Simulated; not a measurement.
**AsP: further runs on a relaxed guess**

This session takes a relaxed cell of AsP and sets out to compute bands, density of states and charges, tighten the relaxation and test it by its phonons.

Method: DFT PBE, scalar-relativistic, plane waves, PAW.

3 further runs of the same task are left out: 1 that didn't finish, 2 set aside as unsound or not needed.

## (1) Starting point

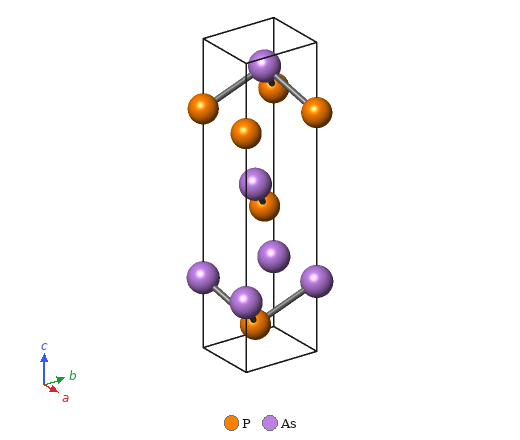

The starting structure, seen slightly off an axis (phosphorus orange, arsenic purple). The cell drawn here is the conventional one.

As a file:

```
CELL_PARAMETERS angstrom
1.83293 1.05824 3.38560
-1.83293 1.05824 3.38560
0.00000 -2.11648 3.38560
ATOMIC_POSITIONS crystal
P 0.22711 0.22711 0.22711
As 0.77382 0.77382 0.77382
```

The cell was relaxed beforehand at this level, from a distorted copy of a database structure. At a tolerance of 0.05 Å it has space group R3m (No. 160); it has 19.70 Å³/atom, an uncorrected energy of +0.06 eV/atom over the elements.

## (2) Static run: bands, density of states and charges

Contents of input.yaml:

```yaml
crystal:
  lattice:
    - [1.8329278164, 1.0582413682, 3.3855998058]
    - [-1.8329278164, 1.0582413682, 3.3855998058]
    - [0.0, -2.1164827364, 3.3855998058]
  atoms:
    - { symbol: P, position: [0.227106819, 0.227106819, 0.227106819] }
    - { symbol: As, position: [0.7738173203, 0.7738173203, 0.7738173203] }
basis:
  ecutwfc: 420
kpoints:
  mp_grid: { grid: [18, 18, 18] }
  band_path:
    path:
      - [[0.0, 0.0, 0.0], [-0.5, -0.5, -0.5], [-0.5, -0.23180055, -0.76819945]]
      - [[-0.23180055, 0.23180055, -0.5], [0.0, 0.0, -0.5], [0.0, 0.0, 0.0], [0.0, 0.36590027, -0.36590027]]
      - [[-0.36590027, 0.0, -0.63409973], [-0.5, 0.0, -0.5], [0.0, 0.0, 0.0]]
    npoints: 14
hamiltonian:
  xc: pbe
scf:
  occupations: { method: gaussian, width: 0.1 }
  n_extra_bands: 6
output:
  forces: true
  stress: true
  eigenvalues: true
  populations: true
  dos: { projected: true, de: 0.02, nscf_kmesh: { grid: [22, 22, 22] } }
  bader: true
```

Launch:

```console
dft run input.yaml --threads 1 --pin off --max-ram 2048MiB --backend cpu --events-out ev --progress --plain --runs-dir out
```

Log:

```text
Warning: RAYON_NUM_THREADS=1 ignored (pool sized by the plan → 1); use --threads N
scf.n_extra_bands = 6 over 10 filled bands (N_el = 20.0): the run solves 16 bands
Engine: dft, aarch64-unknown-linux-gnu
Pseudopotentials: kind: paw
Pseudopotential: P, paw, valence charge 5, recommended cutoff 420 eV (normal), P.paw
Pseudopotential: As, paw, valence charge 15, recommended cutoff 420 eV (normal), As.paw
Functional definition: PBE
  parameter kappa = 0.804
  parameter beta = 0.06672455060314922
  exchange = pbe_x(kappa = kappa, mu = beta*pi^2/3)
  correlation = pbe_c(beta = beta)
Crystal: 2 atoms, lattice volume = 39.402 Å³
Basis set: ecut = 420 eV, 761 PW (Γ), exchange–correlation on 54×54×54 points (8 copies of the dense FFT grid, shifted against one another)
Bands: 16, of which v1, the nominal top of the filled ones, is band 10 counted from 1 (9 counted from 0)
Symmetry: 6 space group operations
Space group: R3m (ITA 160), of the structure as read, at distance tolerance 3.4e-5 Å
k-points: 580 of 5832 (time reversal used)
Non-local potential: P, projectors of the file, l = 0: 2, l = 1: 2, l = 2: 2
Non-local potential: As, projectors of the file, l = 0: 2, l = 1: 2, l = 2: 3, l = 3: 1
PAW form: soft (Blöchl's): semilocal exchange-correlation on the pseudo side does not see the compensation charge
PAW one-centre angular grid: P, 110 points (default); XC on 64 Gauss nodes
PAW one-centre angular grid: As, 590 points (default); XC on 64 Gauss nodes
Initial density: superposition of atomic densities (neutral atoms: chi_scale 0, normalization atom), corrected by the library's trained network
Initial wavefunctions: pseudopotential atomic-orbital guess
Functional: x = pbe(κ = 0.804, μ = 0.2195149727645171), c = pbe(β = 0.06672455060314922)
SCF iter   1: F=—  HF=-5611.688262 eV  |F-HF|=—  |Δ(HF+E_count)|=         —  Δρ=2.02e-3  dr2=1.59e-3  ethr=1.77e-3  ⟨swp⟩=5.8  Hψ=55496  notcnv=0  defer=23
preconditioner: auto → Kerker (q_TF=auto, 2.437 Å⁻¹)  [metal: Δε(μ)=0.025 eV  Ē_g=12.102 eV  σ=0.100 eV  W_gap=0.14  n_scr=14 (ndim 8)  ℏωp=18.7 eV  f_vac=0.000  D(μ)=0.15/eV (n_scr^D=0)]
SCF iter   2: F=—  HF=-5611.687476 eV  |F-HF|=—  |Δ(HF+E_count)|=   7.87e-4  Δρ=1.14e-3  dr2=5.08e-4  ethr=7.94e-6  ⟨swp⟩=3.6  Hψ=21365  notcnv=0  defer=53
SCF iter   3: F=—  HF=-5611.687550 eV  |F-HF|=—  |Δ(HF+E_count)|=   7.45e-5  Δρ=3.86e-4  dr2=8.41e-5  ethr=2.54e-6  ⟨swp⟩=2.0  Hψ=13836  notcnv=0  defer=53
SCF iter   4: F=—  HF=-5611.687517 eV  |F-HF|=—  |Δ(HF+E_count)|=   3.34e-5  Δρ=1.86e-4  dr2=1.83e-5  ethr=4.20e-7  ⟨swp⟩=2.0  Hψ=14176  notcnv=0  defer=53
SCF iter   5: F=—  HF=-5611.687519 eV  |F-HF|=—  |Δ(HF+E_count)|=   2.50e-6  Δρ=6.38e-5  dr2=2.03e-6  ethr=9.14e-8  ⟨swp⟩=2.0  Hψ=14218  notcnv=0  defer=53
SCF iter   6: F=—  HF=-5611.687521 eV  |F-HF|=—  |Δ(HF+E_count)|=   1.76e-6  Δρ=2.89e-5  dr2=3.07e-7  ethr=1.01e-8  ⟨swp⟩=2.0  Hψ=11009  notcnv=0  defer=53
SCF iter   7: F=-5611.687521 eV  HF=-5611.687521 eV  |F-HF|=1.21e-8  |Δ(HF+E_count)|=   4.44e-8  Δρ=9.18e-6  dr2=3.97e-8  ethr=5.00e-10  ⟨swp⟩=9.5  Hψ=51196  notcnv=0
SCF 1 converged in 7 iterations: F = -5611.687521 eV  dr2 = 3.97e-8
NSCF: frozen V_eff on 101 k-points
NSCF: frozen V_eff on 1024 k-points
SCF converged after 7 iterations
Free energy (F): -5611.687521 eV
Harris-Foulkes:  -5611.687521 eV  (|F-HF|=1.21e-8)
Internal energy: -5611.686729 eV  (E = F + TS)
E sigma→0 (E₀):  -5611.687125 eV
Entropy (-TS):   -0.000792 eV (-0.396 meV/atom)
Fermi energy:    9.869686 eV
--- Per-component energies (eV) ---
  E_band       = -234.450335
  E_kinetic    = 171.058748
  E_local      = -1890.978908  (includes V_loc(G=0)·N_el)
  E_nonlocal   = -636.653916
  E_hartree    = 1018.020435
  E_xc         = -140.103638
  E_vxc        = -139.216349  (∫ρ·V_xc dr)
  E_paw        = -2403.983656  (= ΣΔE_a)
  E_vpaw       = 225.297995  (= ΣTr[D̂ρ^β])
  E_aug_tail   = 0.000011  (compensation charges beyond the density's cutoff)
  E_ewald      = -1729.045804
  E_smearing   = -0.000792  (= −TS)
  E_closure    = -0.000000  (closes the sum)
  Σ components = -5611.687521   (vs F -5611.687521, Δ=0.00e0)
--- Forces (eV/Å), atoms counted from 1 ---
  atom   1  P      0.00000000     0.00000000     0.00281734
  atom   2  As     0.00000000     0.00000000    -0.00282650
  max |Σ_I F_I| component: 9.16e-6 eV/Å
--- Stress (GPa, compression-positive) ---
        0.027472      -0.000000       0.000000
       -0.000000       0.027472      -0.000000
        0.000000      -0.000000      -0.013972
  P = ⅓ Tr σ = 0.0137 GPa (0.137 kbar)
--- Band table (eV; the first three rows and the last of 580) ---
  k-point 0: bands = ["-26.6758", "-26.6758", "-26.6467", "-26.6467", "-26.6372", "-5.4234", "4.7636", "7.1618", "7.5127", "7.5127", "11.3352", "12.6029", "12.6029", "16.2414", "16.2414", "17.0454"]
  k-point 1: bands = ["-26.6758", "-26.6757", "-26.6467", "-26.6467", "-26.6371", "-5.3799", "4.5575", "7.1893", "7.4791", "7.5187", "11.4453", "12.5378", "12.5789", "15.9510", "16.1134", "16.6105"]
  k-point 2: bands = ["-26.6758", "-26.6753", "-26.6468", "-26.6468", "-26.6369", "-5.2498", "4.0175", "7.1338", "7.3866", "7.6613", "11.6115", "12.4119", "12.4773", "15.3733", "16.0082", "16.2431"]
  k-point 579: bands = ["-26.6760", "-26.6760", "-26.6459", "-26.6459", "-26.6365", "-3.9712", "-0.1934", "7.7169", "7.7169", "9.4144", "10.2989", "10.2989", "11.7322", "18.0722", "19.5491", "19.5491"]
--- Löwdin populations: 2 sites ---
  site symbol       q [e]
     0      P      5.0275
     1     As     14.8758
  spilling = 0.004834 (of n_electrons = 20.000000)
--- Bader charges: 2 sites ---
  site symbol  charge [e]  shift [e]
     0      P     -0.2397     0.0046
     1     As      0.2397     0.0046
  estimated error of the sums over rays = 3.2e-4 e
```

It took 1.8 min on 1 thread of Arm Neoverse V1, shared host; peak memory 0.67 GiB.

Per atom:

| atom | Löwdin electrons | Bader charge (e) | Bader volume (Å³) |
| --- | --- | --- | --- |
| P1 | 5.03 | -0.24 | 19.9 |
| As2 | 14.88 | +0.24 | 19.5 |

From bands.tsv, the levels nearest the Fermi level at the path's corners, in eV from the Fermi level:

```tsv
point	band 7	band 8	band 9	band 10	band 11	band 12	band 13	band 14
Γ	-5.11	-2.71	-2.36	-2.36	1.47	2.73	2.73	6.37
T	-10.06	-2.15	-2.15	-0.46	0.43	0.43	1.86	8.20
H2	-10.45	-6.31	-5.78	-1.51	1.15	4.97	5.13	6.78
H0	-10.45	-6.31	-5.78	-1.51	1.15	4.97	5.13	6.78
L	-11.12	-3.18	-2.96	-0.48	-0.29	0.17	1.06	8.73
Γ	-5.11	-2.71	-2.36	-2.36	1.47	2.73	2.73	6.37
S0	-10.69	-6.60	-3.87	-3.74	3.03	3.41	4.93	6.23
S2	-10.69	-6.60	-3.87	-3.74	3.03	3.41	4.93	6.23
F	-9.59	-6.22	-4.52	-4.51	1.05	5.40	6.82	7.25
Γ	-5.11	-2.71	-2.36	-2.36	1.47	2.73	2.73	6.37
```

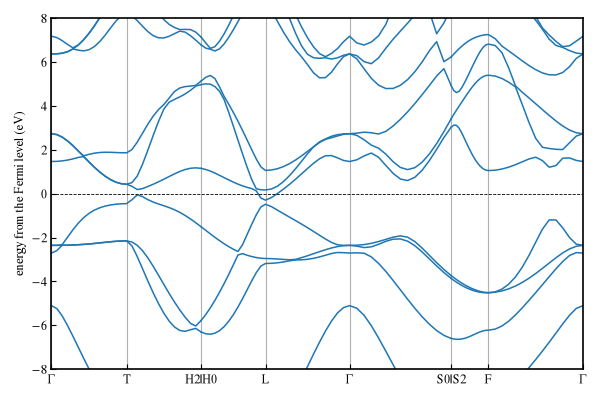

Bands along the path. Deeper bands lie below the window drawn.

States per cell in windows of 1 eV, from dos.tsv and pdos.tsv (zero at the Fermi level):

```
from  to  total  P 3s  P 3p  As 4p
  -8  -7   0.16  0.06  0.02   0.03
  -7  -6   0.57  0.04  0.24   0.24
  -6  -5   0.81  0.03  0.38   0.37
  -5  -4   1.19  0.04  0.57   0.54
  -4  -3   1.32  0.05  0.64   0.57
  -3  -2   1.15  0.06  0.56   0.46
  -2  -1   0.71  0.05  0.33   0.26
  -1   0   0.34  0.03  0.16   0.10
   0   1   0.73  0.07  0.26   0.31
   1   2   1.62  0.09  0.60   0.65
   2   3   1.24  0.05  0.48   0.51
   3   4   1.20  0.03  0.45   0.47
   4   5   0.80  0.01  0.27   0.28
   5   6   1.09  0.01  0.22   0.22
```

A further 14 or so states lie below the table's range.

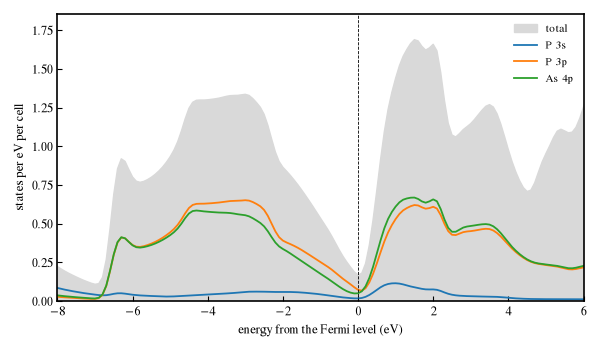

Total and projected density of states, smoothed over about 0.40 eV.

(Continued in part 2 of 2.)
